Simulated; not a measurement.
# C4H11In: a spread of methods and bases, part 2 of 2

Gaussian basis; the settings change from run to run. The steps go on from the part before.

### 6 rPW86-PBE/ANO-RCC-VTZP

Options: D4 dispersion.

Contents of in.yaml:

```yaml
crystal:
  periodic: [false, false, false]
  atoms:
    - {symbol: C, position_ang: [0.843365, 0.328884, -1.374015]}
    - {symbol: C, position_ang: [0.388626, -0.703926, -0.353907]}
    - {symbol: C, position_ang: [-1.056680, -1.109552, -0.600277]}
    - {symbol: C, position_ang: [0.599688, -0.214733, 1.074062]}
    - {symbol: In, position_ang: [-0.495007, 1.557768, 1.678560]}
    - {symbol: H, position_ang: [0.754112, -0.051904, -2.394816]}
    - {symbol: H, position_ang: [0.231025, 1.235425, -1.308361]}
    - {symbol: H, position_ang: [1.886549, 0.614237, -1.212766]}
    - {symbol: H, position_ang: [1.009459, -1.600605, -0.496267]}
    - {symbol: H, position_ang: [-1.723371, -0.244169, -0.512226]}
    - {symbol: H, position_ang: [-1.386149, -1.863628, 0.119789]}
    - {symbol: H, position_ang: [-1.189913, -1.523293, -1.603315]}
    - {symbol: H, position_ang: [0.333126, -0.995610, 1.795676]}
    - {symbol: H, position_ang: [1.657664, 0.006730, 1.256390]}
    - {symbol: H, position_ang: [-0.281303, 2.140246, 3.297911]}
    - {symbol: H, position_ang: [-1.571191, 2.424142, 0.633572]}
basis:
  gaussian: {orbitals: ANO-RCC-VTZP}
hamiltonian: {xc: {name: rPW86-PBE}, dispersion: d4}
```

The run is started by

```sh
$ dft run in.yaml --threads 4 --pin off --events-out ev --progress --plain --max-ram 11315MiB
```

What it wrote:

```text
Functional definition: rPW86-PBE
  name "rPW86-PBE"
  cite "Murray, Lee & Langreth, J. Chem. Theory Comput. 5, 2754 (2009) doi:10.1021/ct900365q"
  cite "Perdew, Burke & Ernzerhof, Phys. Rev. Lett. 77, 3865 (1996) doi:10.1103/PhysRevLett.77.3865"
  parent pbe
  exchange = rpw86_x
  correlation = pbe_c
2115 factors; their error is unknown
mean field evaluation 1: about -164386.0297 eV, gradient 9.8e1 eV
mean field evaluation 2: about -164242.8135 eV, gradient 2.2e2 eV
mean field evaluation 4: about -164408.6158 eV, gradient 1.7e1 eV
mean field evaluation 8: about -164409.1930 eV, gradient 2.1e-1 eV
mean field evaluation 16: about -164409.1341 eV, gradient 2.6e-4 eV
mean field -164409.13407556 eV, -6041.9242367632 hartree, gradient 3.9e-5 eV, S^2 0.000000; 0 other end points of the search recorded, 0 dependent functions left out
reference -164409.13428090 eV, -6041.9242443095 hartree; 42, 42 occupied and 300, 300 virtual orbitals, 2115 factors
Total energy: -164409.53835969 eV, -6041.9390939308 hartree
Relativity: scalar
```

Run time: 23 s. Hardware: 4 threads of Intel Xeon Platinum 8375C at 2.90GHz, shared host; peak memory 0.97 GiB.

### 7 BHLYP/STO-3G

Set apart from the defaults: a grid of angular degree 11, D4 dispersion, relativity set to scalar, the search for lower states set to full.

Changes to in.yaml since step 6:

```diff
@@ -20,3 +20,5 @@
 basis:
-  gaussian: {orbitals: ANO-RCC-VTZP}
-hamiltonian: {xc: {name: rPW86-PBE}, dispersion: d4}
+  gaussian: {orbitals: STO-3G, final_grid: {core_spheres: 5, valence_spheres: 4, degree: 11}}
+hamiltonian: {xc: {name: BHLYP}, dispersion: d4, pseudopotentials: {relativity: scalar}}
+scf: {lower_state_search: full}
+output: {forces: true}
```

Launched as before.

What it wrote (excerpt; [...] marks lines left out):

```text
Functional definition: BHLYP
  name "BHLYP"
  cite "Becke, J. Chem. Phys. 98, 1372 (1993) doi:10.1063/1.464304"
  cite "Becke, Phys. Rev. A 38, 3098 (1988) doi:10.1103/PhysRevA.38.3098"
  cite "Lee, Yang & Parr, Phys. Rev. B 37, 785 (1988) doi:10.1103/PhysRevB.37.785"
[...]
810 factors; integrals over basis functions are off by at most 9.5e-5 eV
[...]
mean field -161590.21825514 eV, -5938.3309910926 hartree, gradient 6.9e-5 eV, S^2 0.000000; 0 other end points of the search recorded, 0 dependent functions left out
[...]
reference -161590.21861538 eV, -5938.3310043313 hartree; 42, 42 occupied and 16, 16 virtual orbitals, 810 factors
Total energy: -161590.65356372 eV, -5938.3469883879 hartree
Relativity: scalar
Atom 0 at     0.843365     0.328884    -1.374015 Å, force     0.206825     0.794727    -0.866590 eV/Å
[...]
Atom 6 at     0.231025     1.235425    -1.308361 Å, force     0.044974    -0.059374    -0.013027 eV/Å
Atom 7 at     1.886549     0.614237    -1.212766 Å, force    -0.061200    -0.039091     0.031124 eV/Å
Atom 8 at     1.009459    -1.600605    -0.496267 Å, force    -0.002229    -0.071117    -0.133258 eV/Å
Atom 9 at    -1.723371    -0.244169    -0.512226 Å, force     0.040258    -0.062874    -0.010565 eV/Å
Atom 10 at    -1.386149    -1.863628     0.119789 Å, force     0.057802     0.050507    -0.018914 eV/Å
Atom 11 at    -1.189913    -1.523293    -1.603315 Å, force     0.072920     0.021712     0.080038 eV/Å
Atom 12 at     0.333126    -0.995610     1.795676 Å, force     0.016013    -0.046606    -0.317642 eV/Å
Atom 13 at     1.657664     0.006730     1.256390 Å, force    -0.108604    -0.142214    -0.264099 eV/Å
Atom 14 at    -0.281303     2.140246     3.297911 Å, force    -0.271289    -0.727059    -2.035505 eV/Å
Atom 15 at    -1.571191     2.424142     0.633572 Å, force     1.408019    -1.167763     1.312717 eV/Å
Dipole moment:     0.009589    -0.001592     0.020179 e Å
```

It took 1.5 s on 4 threads of Intel Xeon Platinum 8375C at 2.90GHz, shared host.

Largest force 2.634 eV/Å, dipole 0.11 D.

### 8 B97/ANO-RCC-VTZP

Set apart from the defaults: charge -1, multiplicity 2, restricted open-shell orbitals.

Changes to in.yaml since step 7:

```diff
@@ -20,5 +20,6 @@
 basis:
-  gaussian: {orbitals: STO-3G, final_grid: {core_spheres: 5, valence_spheres: 4, degree: 11}}
-hamiltonian: {xc: {name: BHLYP}, dispersion: d4, pseudopotentials: {relativity: scalar}}
-scf: {lower_state_search: full}
+  gaussian: {orbitals: ANO-RCC-VTZP}
+total_charge: -1
+magnetization: {spin_polarized: false, initial_magnetization: 1}
+hamiltonian: {xc: {name: B97}}
 output: {forces: true}
```

Launched as before.

What it wrote (excerpt; [...] marks lines left out):

```text
Functional definition: B97
  name "B97"
  cite "Becke, J. Chem. Phys. 107, 8554 (1997) doi:10.1063/1.475007"
[...]
      + integral(e_c_pw_opposite_spin*poly(b97_u_opposite, cos0, cos1, cos2))
2230 factors; their error is unknown
[...]
mean field -164353.40412654 eV, -6039.8761989118 hartree, gradient 7.1e-6 eV, S^2 0.750000; 12 other end points of the search recorded, 0 dependent functions left out
[...]
reference -164353.40420406 eV, -6039.8762017606 hartree; 43, 42 occupied and 299, 300 virtual orbitals, 2230 factors
Total energy: -164353.40420406 eV, -6039.8762017606 hartree
Relativity: scalar
Atom 0 at     0.843365     0.328884    -1.374015 Å, force     0.026791     0.224508    -0.267164 eV/Å
Atom 1 at     0.388626    -0.703926    -0.353907 Å, force     0.205678    -0.192300     0.151826 eV/Å
[...]
Atom 6 at     0.231025     1.235425    -1.308361 Å, force     0.099612     0.000204     0.067418 eV/Å
Atom 7 at     1.886549     0.614237    -1.212766 Å, force     0.003107     0.052334     0.025816 eV/Å
Atom 8 at     1.009459    -1.600605    -0.496267 Å, force     0.060669    -0.150240    -0.130610 eV/Å
Atom 9 at    -1.723371    -0.244169    -0.512226 Å, force     0.016486    -0.062900     0.101539 eV/Å
Atom 10 at    -1.386149    -1.863628     0.119789 Å, force    -0.033908     0.024522     0.040871 eV/Å
Atom 11 at    -1.189913    -1.523293    -1.603315 Å, force     0.007636    -0.092788    -0.148184 eV/Å
Atom 12 at     0.333126    -0.995610     1.795676 Å, force    -0.015394    -0.072563    -0.109687 eV/Å
Atom 13 at     1.657664     0.006730     1.256390 Å, force     0.013553    -0.051124    -0.121796 eV/Å
Atom 14 at    -0.281303     2.140246     3.297911 Å, force     0.061086     0.052404     0.249835 eV/Å
Atom 15 at    -1.571191     2.424142     0.633572 Å, force    -0.144259     0.096814    -0.176100 eV/Å
Dipole moment:     0.316703    -0.706669    -0.537507 e Å
```

It took 2.4 min on 4 threads of Intel Xeon Platinum 8375C at 2.90GHz, shared host; peak memory 3.1 GiB.

Largest force 0.773 eV/Å.

### 9 B97M-V/def2-mTZVP

Set apart from the defaults: finite nuclei.

Changes to in.yaml since step 8:

```diff
@@ -20,6 +20,4 @@
 basis:
-  gaussian: {orbitals: ANO-RCC-VTZP}
-total_charge: -1
-magnetization: {spin_polarized: false, initial_magnetization: 1}
-hamiltonian: {xc: {name: B97}}
+  gaussian: {orbitals: def2-mTZVP, nuclear_model: gaussian}
+hamiltonian: {xc: {name: B97M-V}}
 output: {forces: true}
```

Launched as before.

What it wrote (excerpt; [...] marks lines left out):

```text
Functional definition: B97M-V
  name "B97M-V"
  cite "Mardirossian & Head-Gordon, J. Chem. Phys. 142, 074111 (2015) doi:10.1063/1.4907719"
  cite "Becke, J. Chem. Phys. 107, 8554 (1997) doi:10.1063/1.475007"
  cite "Vydrov & Van Voorhis, J. Chem. Phys. 133, 244103 (2010) doi:10.1063/1.3521275"
  # Of w^i u^j: cxij and so on, Table III.
[...]
  gx(w, u) = cx00 + cx01*u + cx02*u^2 + (cx10 + cx11*u)*w
  gss(w, u) = css00 + css02*u^2 + css10*w + (css32*w^3 + css42*w^4)*u^2
  gos(w, u) = cos00 + cos01*u + cos03*u^3 + cos10*w + cos32*w^3*u^2
[...]
      + integral(e_c_pw_mod_opposite_spin*gos(b97_w_opposite, b97_u_opposite)) + vv10(b, c)
1584 factors; their error is unknown
[...]
mean field -9501.94780057 eV, -349.1901410193 hartree, gradient 2.8e-5 eV, S^2 0.000000; 0 other end points of the search recorded, 0 dependent functions left out
[...]
Atom 6 at     0.231025     1.235425    -1.308361 Å, force     0.071203    -0.080286    -0.024680 eV/Å
Atom 7 at     1.886549     0.614237    -1.212766 Å, force    -0.115419    -0.016329    -0.029170 eV/Å
Atom 8 at     1.009459    -1.600605    -0.496267 Å, force    -0.039294     0.045434    -0.011922 eV/Å
Atom 9 at    -1.723371    -0.244169    -0.512226 Å, force     0.047536    -0.097558    -0.015082 eV/Å
Atom 10 at    -1.386149    -1.863628     0.119789 Å, force     0.018026     0.084951    -0.083539 eV/Å
Atom 11 at    -1.189913    -1.523293    -1.603315 Å, force    -0.006202     0.046870     0.117103 eV/Å
Atom 12 at     0.333126    -0.995610     1.795676 Å, force     0.075650     0.000552    -0.068252 eV/Å
Atom 13 at     1.657664     0.006730     1.256390 Å, force    -0.043728    -0.090099    -0.019460 eV/Å
Atom 14 at    -0.281303     2.140246     3.297911 Å, force     0.034431     0.113505     0.296839 eV/Å
Atom 15 at    -1.571191     2.424142     0.633572 Å, force    -0.205799     0.175221    -0.182065 eV/Å
Dipole moment:     0.115842    -0.201966    -0.091242 e Å
```

Run time: 13 s. Hardware: 4 threads of Intel Xeon Platinum 8375C at 2.90GHz, shared host.

Largest force 0.326 eV/Å, dipole 1.20 D.

### 10 All runs side by side

```
                 level  charge  multiplicity              geometry  functions  energy (eV)     time
      r2SCAN/def2-SVPD       0             3               relaxed        200    -9492.842     17 s
      r2SCAN0/def2-SVP       0             1               relaxed        137    -9495.333    2.9 s
   B2PLYP/x2c-TZVPPall       0             1                shaken        338  -164340.796  2.2 min
           PBE0/STO-3G       0             1  scaled, point charge         58  -158956.220    1.4 s
rPW86-PBE/ANO-RCC-VTZP       0             1               relaxed        342  -164409.538     23 s
          BHLYP/STO-3G       0             1               relaxed         58  -161590.654    1.5 s
      B97/ANO-RCC-VTZP      -1             2               relaxed        342  -164353.404  2.4 min
     B97M-V/def2-mTZVP       0             1               relaxed        145    -9501.948     13 s
```

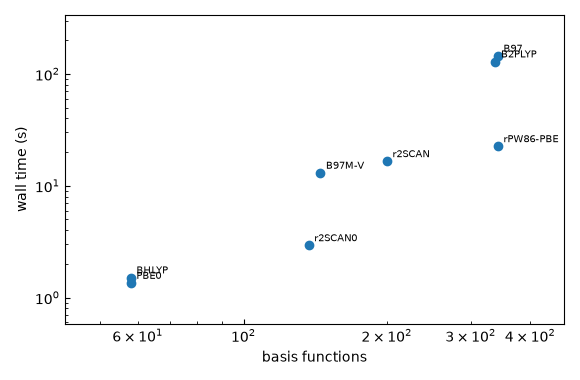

Wall time against the number of basis functions (shared host).

### 11 What came out

This closing draws on all 2 parts.

| quantity | value |
| --- | --- |
| runs | 8 |
| quickest | PBE0/STO-3G, 1.4 s |
| slowest | B97/ANO-RCC-VTZP, 2.4 min |
| spread of total energies, same state and geometry | 154914.2 eV |
| dipole, same state and geometry | 0.11 to 1.20 D |

What this shows: B97/ANO-RCC-VTZP took 108 times as long as PBE0/STO-3G. The jobs differ in tasks and options as well as level. Total energies at one charge and spin differ by 154914 eV between levels, so only differences within one level mean anything. Some of these runs are scalar-relativistic and others not, which shifts the totals of all-electron atoms past neon by several eV an atom and more; core potentials, where a basis has them, take the core out of the total altogether. At the PBE0-D4/def2-TZVP geometry and in the same state, the sound runs without point charges leave forces up to 2.63 eV/Å (BHLYP/STO-3G), against 3.8 eV/Å where the atoms were moved.
